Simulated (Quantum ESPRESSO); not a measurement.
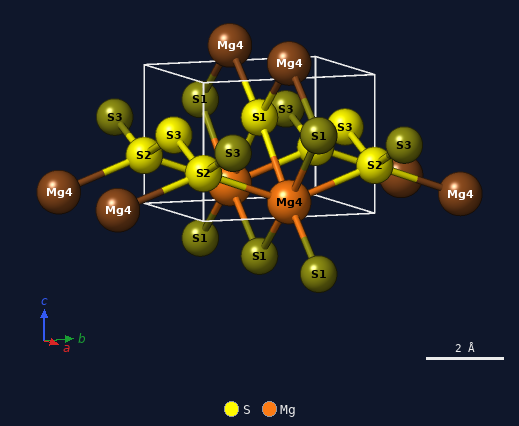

Fig. 1: The structure as given in the input (ball-and-stick view of the cell of the calculation, seen slightly off an axis; neighbours outside the cell are drawn fainter; atoms are numbered from 1 in the order of the input). An atom can appear more than once, as a periodic image.

## Band-structure run, with input and output: MgS3

- system: MgS3 (Pmm2, 4 atoms in the cell)
- method: Kohn-Sham DFT of a periodic cell, r2SCAN, SG15 PBE 1.2, no spin polarisation (Quantum ESPRESSO 7.5)

The structure derives from a Materials Project entry.

Input file:
```
&CONTROL
  calculation = 'scf'
  prefix = 'pwscf'
  outdir = './tmp'
  pseudo_dir = './pseudo'
  tprnfor = .true.
  tstress = .true.
  disk_io = 'low'
/
&SYSTEM
  ibrav = 0
  celldm(1) = 8
  nat = 4
  ntyp = 2
  ecutwfc = 70
  nbnd = 21
  input_dft = 'r2scan'
  occupations = 'smearing'
  smearing = 'fd'
  degauss = 0.00367493
  nosym = .true.
/
&ELECTRONS
  conv_thr = 1d-08
  electron_maxstep = 120
  mixing_beta = 0.5
/
ATOMIC_SPECIES
S     32.0600 S_ONCV_PBE-1.2.upf
Mg    24.3050 Mg_ONCV_PBE-1.2.upf
CELL_PARAMETERS alat
  0.9993424633642   0.0000000000000   0.0000000000000
  0.0000000000000   1.1410274125744   0.0000000000000
  0.0000000000000   0.0000000000000   0.8655973094880
ATOMIC_POSITIONS crystal
S      0.5000000000    0.5000000000    0.6547202200
S      0.0000000000    0.0000000000    0.3452517700
S      0.5000000000    0.0000000000    0.5568638200
Mg     0.0000000000    0.5000000000    0.1098351900
K_POINTS automatic
6 6 7 0 0 0
```

File bands.in:
```
&CONTROL
  calculation = 'bands'
  prefix = 'pwscf'
  outdir = './tmp'
  pseudo_dir = './pseudo'
  disk_io = 'low'
  verbosity = 'high'
/
&SYSTEM
  ibrav = 0
  celldm(1) = 8
  nat = 4
  ntyp = 2
  ecutwfc = 70
  nbnd = 21
  input_dft = 'r2scan'
  occupations = 'smearing'
  smearing = 'fd'
  degauss = 0.00367493
  nosym = .true.
/
&ELECTRONS
  conv_thr = 1d-08
  electron_maxstep = 120
  mixing_beta = 0.5
  diago_full_acc = .true.
  startingwfc = 'random'
/
ATOMIC_SPECIES
S     32.0600 S_ONCV_PBE-1.2.upf
Mg    24.3050 Mg_ONCV_PBE-1.2.upf
CELL_PARAMETERS alat
  0.9993424633642   0.0000000000000   0.0000000000000
  0.0000000000000   1.1410274125744   0.0000000000000
  0.0000000000000   0.0000000000000   0.8655973094880
ATOMIC_POSITIONS crystal
S      0.5000000000    0.5000000000    0.6547202200
S      0.0000000000    0.0000000000    0.3452517700
S      0.5000000000    0.0000000000    0.5568638200
Mg     0.0000000000    0.5000000000    0.1098351900
K_POINTS crystal
60
 0.0000000000  0.0000000000  0.0000000000 1
 0.0000000000  0.0000000000  0.1000000000 1
 0.0000000000  0.0000000000  0.2000000000 1
 0.0000000000  0.0000000000  0.3000000000 1
 0.0000000000  0.0000000000  0.4000000000 1
 0.0000000000  0.0000000000  0.5000000000 1
 0.1250000000  0.0000000000  0.5000000000 1
 0.2500000000  0.0000000000  0.5000000000 1
 0.3750000000  0.0000000000  0.5000000000 1
 0.5000000000  0.0000000000  0.5000000000 1
 0.5000000000  0.0000000000  0.4000000000 1
 0.5000000000  0.0000000000  0.3000000000 1
 0.5000000000  0.0000000000  0.2000000000 1
 0.5000000000  0.0000000000  0.1000000000 1
 0.5000000000  0.0000000000  0.0000000000 1
 0.3750000000  0.0000000000  0.0000000000 1
 0.2500000000  0.0000000000  0.0000000000 1
 0.1250000000  0.0000000000  0.0000000000 1
 0.0000000000  0.0000000000  0.0000000000 1
 0.0000000000  0.1250000000  0.0000000000 1
 0.0000000000  0.2500000000  0.0000000000 1
 0.0000000000  0.3750000000  0.0000000000 1
 0.0000000000  0.5000000000  0.0000000000 1
 0.0000000000  0.5000000000  0.1000000000 1
 0.0000000000  0.5000000000  0.2000000000 1
 0.0000000000  0.5000000000  0.3000000000 1
 0.0000000000  0.5000000000  0.4000000000 1
 0.0000000000  0.5000000000  0.5000000000 1
 0.1000000000  0.5000000000  0.5000000000 1
 0.2000000000  0.5000000000  0.5000000000 1
 0.3000000000  0.5000000000  0.5000000000 1
 0.4000000000  0.5000000000  0.5000000000 1
 0.5000000000  0.5000000000  0.5000000000 1
 0.5000000000  0.5000000000  0.4166666667 1
 0.5000000000  0.5000000000  0.3333333333 1
 0.5000000000  0.5000000000  0.2500000000 1
 0.5000000000  0.5000000000  0.1666666667 1
 0.5000000000  0.5000000000  0.0833333333 1
 0.5000000000  0.5000000000  0.0000000000 1
 0.4000000000  0.5000000000  0.0000000000 1
 0.3000000000  0.5000000000  0.0000000000 1
 0.2000000000  0.5000000000  0.0000000000 1
 0.1000000000  0.5000000000  0.0000000000 1
 0.0000000000  0.5000000000  0.0000000000 1
 0.5000000000  0.0000000000  0.0000000000 1
 0.5000000000  0.1250000000  0.0000000000 1
 0.5000000000  0.2500000000  0.0000000000 1
 0.5000000000  0.3750000000  0.0000000000 1
 0.5000000000  0.5000000000  0.0000000000 1
 0.0000000000  0.5000000000  0.5000000000 1
 0.0000000000  0.4000000000  0.5000000000 1
 0.0000000000  0.3000000000  0.5000000000 1
 0.0000000000  0.2000000000  0.5000000000 1
 0.0000000000  0.1000000000  0.5000000000 1
 0.0000000000  0.0000000000  0.5000000000 1
 0.5000000000  0.0000000000  0.5000000000 1
 0.5000000000  0.1250000000  0.5000000000 1
 0.5000000000  0.2500000000  0.5000000000 1
 0.5000000000  0.3750000000  0.5000000000 1
 0.5000000000  0.5000000000  0.5000000000 1
```

Run as:
```bash
OMP_NUM_THREADS=1 mpirun -n 4 pw.x -nk 4 -in pw.in > pw.out
OMP_NUM_THREADS=1 mpirun -n 4 pw.x -nk 4 -in bands.in > bands.out
```

Output:
```
This program is part of the open-source Quantum ESPRESSO suite
     for quantum simulation of materials; please cite
         "P. Giannozzi et al., J. Phys.:Condens. Matter 21 395502 (2009);
         "P. Giannozzi et al., J. Phys.:Condens. Matter 29 465901 (2017);
         "P. Giannozzi et al., J. Chem. Phys. 152 154105 (2020);
          URL
     in publications or presentations arising from this work. More details at

     IMPORTANT: XC functional enforced from input :
     Exchange-correlation= R2SCAN
                           (   0   0   0   0   0 497 498)
     Any further DFT definition will be discarded
     Please, verify this is what you really want

     K-points division:     npool     =       4
     Subspace diagonalization in iterative solution of the eigenvalue problem:
     a serial algorithm will be used

     G-vector sticks info
     --------------------
     sticks:   dense  smooth     PW     G-vecs:    dense   smooth      PW
     Sum        1635    1635    477                39987    39987    6263

     Using Slab Decomposition

     bravais-lattice index     =            0
     lattice parameter (alat)  =       8.0000  a.u.
     unit-cell volume          =     505.3547 (a.u.)^3
     number of atoms/cell      =            4
     number of atomic types    =            2
     number of electrons       =        28.00
     number of Kohn-Sham states=           21
     kinetic-energy cutoff     =      70.0000  Ry
     charge density cutoff     =     280.0000  Ry
     scf convergence threshold =      1.0E-08
     mixing beta               =       0.5000
     number of iterations used =            8  plain     mixing
     Exchange-correlation= R2SCAN
                           (   0   0   0   0   0 497 498)

     celldm(1)=   8.000000  celldm(2)=   0.000000  celldm(3)=   0.000000
     celldm(4)=   0.000000  celldm(5)=   0.000000  celldm(6)=   0.000000

     crystal axes: (cart. coord. in units of alat)
               a(1) = (   0.999342   0.000000   0.000000 )
               a(2) = (   0.000000   1.141027   0.000000 )
               a(3) = (   0.000000   0.000000   0.865597 )

     reciprocal axes: (cart. coord. in units 2 pi/alat)
               b(1) = (  1.000658  0.000000  0.000000 )
               b(2) = (  0.000000  0.876403  0.000000 )
               b(3) = (  0.000000  0.000000  1.155272 )

     PseudoPot. # 1 for S  read from file:
     S_ONCV_PBE-1.2.upf
     Pseudo is Norm-conserving, Zval =  6.0
     Generated using ONCVPSP code by D. R. Hamann
     Using radial grid of  602 points,  4 beta functions with:
                l(1) =   0
                l(2) =   0
                l(3) =   1
                l(4) =   1

     PseudoPot. # 2 for Mg read from file:
     Mg_ONCV_PBE-1.2.upf
     Pseudo is Norm-conserving, Zval = 10.0
     Generated using ONCVPSP code by D. R. Hamann
     Using radial grid of  602 points,  4 beta functions with:
                l(1) =   0
                l(2) =   0
                l(3) =   1
                l(4) =   1

     atomic species   valence    mass     pseudopotential
     S                 6.00    32.06000     S ( 1.00)
     Mg               10.00    24.30500     Mg( 1.00)

     No symmetry found

   Cartesian axes

     site n.     atom                  positions (alat units)
         1        S      tau(   1) = (   0.4996712   0.5705137   0.5667241  )
         2        S      tau(   2) = (   0.0000000   0.0000000   0.2988490  )
         3        S      tau(   3) = (   0.4996712   0.0000000   0.4820198  )
         4        Mg     tau(   4) = (   0.0000000   0.5705137   0.0950730  )

     number of k points=   128  Fermi-Dirac smearing, width (Ry)=  0.0037

     Number of k-points >= 100: set verbosity='high' to print them.

     Dense  grid:    39987 G-vectors     FFT dimensions: (  45,  50,  40)

     WARNING: libxc functional with ID  497 depends
      on external parameters: check the user_guide of
      QE if you need to modify them or to check their
      default values.

     WARNING: libxc functional with ID  498 depends
      on external parameters: check the user_guide of
      QE if you need to modify them or to check their
      default values.

     Initial potential from superposition of free atoms

     starting charge      27.9036, renormalised to      28.0000
     Starting wfcs are random

     Self-consistent Calculation

     iteration #  1     ecut=    70.00 Ry     beta= 0.50
     Davidson diagonalization with overlap
     ethr =  1.00E-02,  avg # of iterations =  9.0

     total energy              =    -170.17566878 Ry
     estimated scf accuracy    <      23.89271421 Ry

     iteration #  2     ecut=    70.00 Ry     beta= 0.50
     Davidson diagonalization with overlap
     ethr =  1.00E-02,  avg # of iterations =  1.0

     total energy              =    -170.27903063 Ry
     estimated scf accuracy    <       5.44118959 Ry

     iteration #  3     ecut=    70.00 Ry     beta= 0.50
     Davidson diagonalization with overlap
     ethr =  1.00E-02,  avg # of iterations =  1.0

     total energy              =    -170.28638730 Ry
     estimated scf accuracy    <       0.01747322 Ry

     iteration #  4     ecut=    70.00 Ry     beta= 0.50
     Davidson diagonalization with overlap
     ethr =  6.24E-05,  avg # of iterations =  5.3

     total energy              =    -170.28761503 Ry
     estimated scf accuracy    <       0.00206103 Ry

     iteration #  5     ecut=    70.00 Ry     beta= 0.50
     Davidson diagonalization with overlap
     ethr =  7.36E-06,  avg # of iterations =  3.9

     total energy              =    -170.28785051 Ry
     estimated scf accuracy    <       0.00027700 Ry

     iteration #  6     ecut=    70.00 Ry     beta= 0.50
     Davidson diagonalization with overlap
     ethr =  9.89E-07,  avg # of iterations =  2.2

     total energy              =    -170.28786571 Ry
     estimated scf accuracy    <       0.00003100 Ry

     iteration #  7     ecut=    70.00 Ry     beta= 0.50
     Davidson diagonalization with overlap
     ethr =  1.11E-07,  avg # of iterations =  2.0

     total energy              =    -170.28787007 Ry
     estimated scf accuracy    <       0.00000199 Ry

     iteration #  8     ecut=    70.00 Ry     beta= 0.50
     Davidson diagonalization with overlap
     ethr =  7.10E-09,  avg # of iterations =  2.8

     total energy              =    -170.28787055 Ry
     estimated scf accuracy    <       0.00000021 Ry

     iteration #  9     ecut=    70.00 Ry     beta= 0.50
     Davidson diagonalization with overlap
     ethr =  7.55E-10,  avg # of iterations =  2.4

     total energy              =    -170.28787059 Ry
     estimated scf accuracy    <       0.00000001 Ry

     iteration # 10     ecut=    70.00 Ry     beta= 0.50
     Davidson diagonalization with overlap
     ethr =  4.49E-11,  avg # of iterations =  3.2

     total energy              =    -170.28787059 Ry
     estimated scf accuracy    <       0.00000002 Ry

     iteration # 11     ecut=    70.00 Ry     beta= 0.50
     Davidson diagonalization with overlap
     ethr =  4.49E-11,  avg # of iterations =  1.0

     End of self-consistent calculation

     Number of k-points >= 100: set verbosity='high' to print the bands.

     the Fermi energy is     7.6845 ev

!    total energy              =    -170.28787059 Ry
     estimated scf accuracy    <          3.2E-10 Ry
     smearing contrib. (-TS)   =      -0.00000000 Ry
     internal energy E=F+TS    =    -170.28787059 Ry

     The total energy is F=E-TS. E is the sum of the following terms:
     one-electron contribution =     -70.54149800 Ry
     hartree contribution      =      40.82066674 Ry
     xc contribution           =     -27.66544082 Ry
     ewald contribution        =    -112.90159850 Ry

     convergence has been achieved in  11 iterations

     Forces acting on atoms (cartesian axes, Ry/au):

     atom    1 type  1   force =    -0.00000006    0.00000003    0.00196754
     atom    2 type  1   force =    -0.00000004    0.00000009   -0.00211293
     atom    3 type  1   force =     0.00000007   -0.00000004    0.00152263
     atom    4 type  2   force =     0.00000003   -0.00000008   -0.00137723

     Total force =     0.003543     Total SCF correction =     0.000005

     Computing stress (Cartesian axis) and pressure

          total   stress  (Ry/bohr**3)                   (kbar)     P=        4.89
  -0.00000017  -0.00000000   0.00000000           -0.02       -0.00        0.00
  -0.00000000   0.00007180  -0.00000000           -0.00       10.56       -0.00
   0.00000000  -0.00000000   0.00002803            0.00       -0.00        4.12

=------------------------------------------------------------------------------=
   JOB DONE.
=------------------------------------------------------------------------------=
```

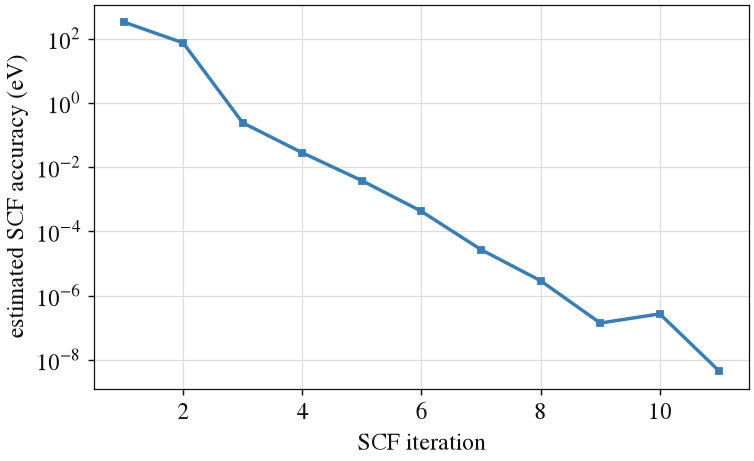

Fig. 2: Convergence of the self-consistent field: estimated SCF accuracy against the iteration. The field takes 11 iterations in all.

Key numbers:

| quantity | value |
| --- | --- |
| outcome | converged |
| space group (tolerance 0.01 Å) | Pmm2 (25) |
| electrons treated | 28 |
| free energy | −2316.8845 eV |
| Fermi energy | 7.684 eV |
| gap on the k-point mesh | none (metallic) |
| pressure | 0.49 GPa |
| largest force (length of the vector) | 0.054 eV/Å |
| hardware | 4 threads of Arm Neoverse V1, 24 GiB of memory available, shared host |
| wall time | 4.1 min (CPU time 17 min) |
| peak memory | 0.6 GiB |

Notes:

Further notes kept with the run: potentials made for another functional. Points of doubt noted for this run: potentials made for another functional.
